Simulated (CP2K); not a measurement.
**A series of single points on AgCl**

System: AgCl (Fm-3m, 2 atoms in the cell).
Method: Kohn-Sham DFT of a periodic cell, rev-vdW-DF2, GTH-PBE with UZH-TZVP basis, no spin polarisation (CP2K 2026.2).

The 6 runs differ only in the geometry, by an even scaling of the cell at fixed fractional positions. The structure derives from an entry of the Crystallography Open Database.

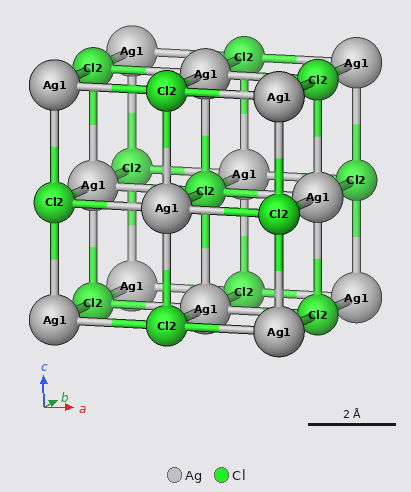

Figure 1. The structure of run 4 (ball-and-stick view of the cell 4 times as large as that of the calculation, set on its symmetry axes, seen slightly off an axis; atoms are numbered from 1 in the order of the input).

**Input of run 4**
```
&GLOBAL
  PROJECT agcl_eos
  RUN_TYPE ENERGY_FORCE
  PRINT_LEVEL LOW
&END GLOBAL
&FORCE_EVAL
  METHOD QS
  STRESS_TENSOR ANALYTICAL
  &DFT
    BASIS_SET_FILE_NAME BASIS_MOLOPT_UZH
    POTENTIAL_FILE_NAME POTENTIAL_UZH
    WFN_RESTART_FILE_NAME previous-RESTART.kp
    &MGRID
      CUTOFF 450
      REL_CUTOFF 60
      NGRIDS 4
    &END MGRID
    &QS
      METHOD GPW
      EPS_DEFAULT 1.0E-10
    &END QS
    &KPOINTS
      SCHEME MONKHORST-PACK 8 8 8
      GAMMA_CENTERED T
      SYMMETRY T
      SYMMETRY_BACKEND SPGLIB
    &END KPOINTS
    &SCF
      SCF_GUESS RESTART
      EPS_SCF 1.0E-6
      MAX_SCF 100
      ADDED_MOS 13
      CHOLESKY OFF
      EPS_EIGVAL 1.0E-7
      &DIAGONALIZATION ON
        ALGORITHM STANDARD
      &END DIAGONALIZATION
      &MIXING ON
        METHOD BROYDEN_MIXING
        ALPHA 0.4
        BETA 1.5
        NBUFFER 8
      &END MIXING
      &SMEAR ON
        METHOD FERMI_DIRAC
        ELECTRONIC_TEMPERATURE [K] 1160.452
      &END SMEAR
    &END SCF
    &XC
      &XC_FUNCTIONAL
        &GGA_X_B86_R
        &END GGA_X_B86_R
        &LDA_C_PW
        &END LDA_C_PW
      &END XC_FUNCTIONAL
      &VDW_POTENTIAL
        POTENTIAL_TYPE NON_LOCAL
        &NON_LOCAL
          TYPE LMKLL
          KERNEL_FILE_NAME vdW_kernel_table.dat
          CUTOFF 300
        &END NON_LOCAL
      &END VDW_POTENTIAL
    &END XC
    &PRINT
      &KPOINTS ON
      &END KPOINTS
      &MULLIKEN ON
      &END MULLIKEN
      &MO ON
        ENERGIES T
        OCCUPATION_NUMBERS T
        &EACH
          QS_SCF 0
        &END EACH
        ADD_LAST NUMERIC
      &END MO
    &END PRINT
  &END DFT
  &SUBSYS
    &CELL
      ABC 3.8934898998 3.8934898999 3.8934898998
      ALPHA_BETA_GAMMA 60.0000000001 60.0000000003 60.0000000007
      PERIODIC XYZ
    &END CELL
    &COORD
      SCALED
      Ag  0.0000000000 0.0000000000 0.0000000000
      Cl  0.5000000000 0.5000000000 0.5000000000
    &END COORD
    &KIND Ag
      BASIS_SET TZVP-MOLOPT-PBE-GTH-q11
      POTENTIAL GTH-PBE-q11
    &END KIND
    &KIND Cl
      BASIS_SET TZVP-MOLOPT-PBE-GTH-q7
      POTENTIAL GTH-PBE-q7
    &END KIND
    &PRINT
      &ATOMIC_COORDINATES ON
      &END ATOMIC_COORDINATES
      &CELL ON
      &END CELL
    &END PRINT
  &END SUBSYS
  &PRINT
    &FORCES ON
    &END FORCES
    &STRESS_TENSOR ON
    &END STRESS_TENSOR
  &END PRINT
&END FORCE_EVAL
```

Command:
```bash
OMP_NUM_THREADS=2 cp2k.psmp -i agcl_eos.inp -o agcl_eos.out
```

Run 5 has the same physical settings and fractional positions; its lattice vectors (Å) are:
```
   3.918773    0.000000    0.000000
   1.959387    3.393757    0.000000
   1.959387    1.131252    3.199665
```

**Results, with one run withheld**

```tsv
run	volume per atom (Å³)	free energy per atom, from the lowest run given (meV)	pressure (GPa)	gap on the mesh (eV)
1	19.231	40.29	6.79	0.82
2	19.640	25.08	5.15	0.81
3	20.049	13.74	3.70	0.80
4	20.868	1.33	1.26	0.80
5	21.277	?	?	?
6	21.686	0.00	−0.66	0.81
```

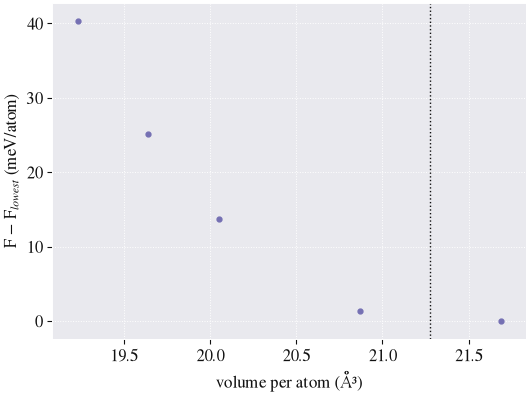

Figure 2. Free energy per atom of the runs given; the dotted line marks run 5.

Estimate the energy of run 5 from the others.

A cubic polynomial in V^(−2/3) (the Birch–Murnaghan form), fitted to the 5 runs given, misses them by at most 0.03 meV per atom. With x = V^(−2/3) − 0.13454 Å⁻², it reads F = 9.2683 + 4240.5 x + 4.6306e+05 x² + 2.0251e+06 x³ (meV per atom). At run 5 it gives −0.57 meV per atom, and the run itself gives −0.56. The slope of the fit gives a pressure −dF/dV of 0.24 GPa there, and the run prints 0.24 GPa. The fit has its minimum at 21.380 Å³ per atom, where V d²F/dV² gives 48.8 GPa: the bulk modulus at this level, since symmetry fixes the shape and the positions.

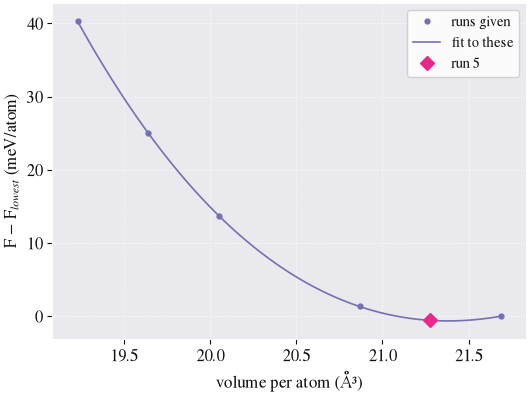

Figure 3. The fit and the withheld run.

**Some lines of the output (run 5)**
```
[...]
 CELL| Volume [angstrom^3]:                                            42.553504
 CELL_REF| Volume [angstrom^3]:                                        42.553504
                        Smear method:                                FERMI_DIRAC
  Step     Update method      Time    Convergence         Total energy    Change
  Fermi energy:                                                 0.15249506927809
  Total energy:                                               -52.17624047015391
  Total energy (extrapolated to T->0):                        -52.17623210419569
 MO| E(Fermi):            0.152495 a.u.          4.149602 eV
```

Run times: 6 timed runs behind this (rev-vdW-DF2 single point; inputs of 2 atoms) needed 32 to 36 s of wall time each (median 34 s), on 2 threads of Arm Neoverse V2. The hosts were shared, so the times are rough.
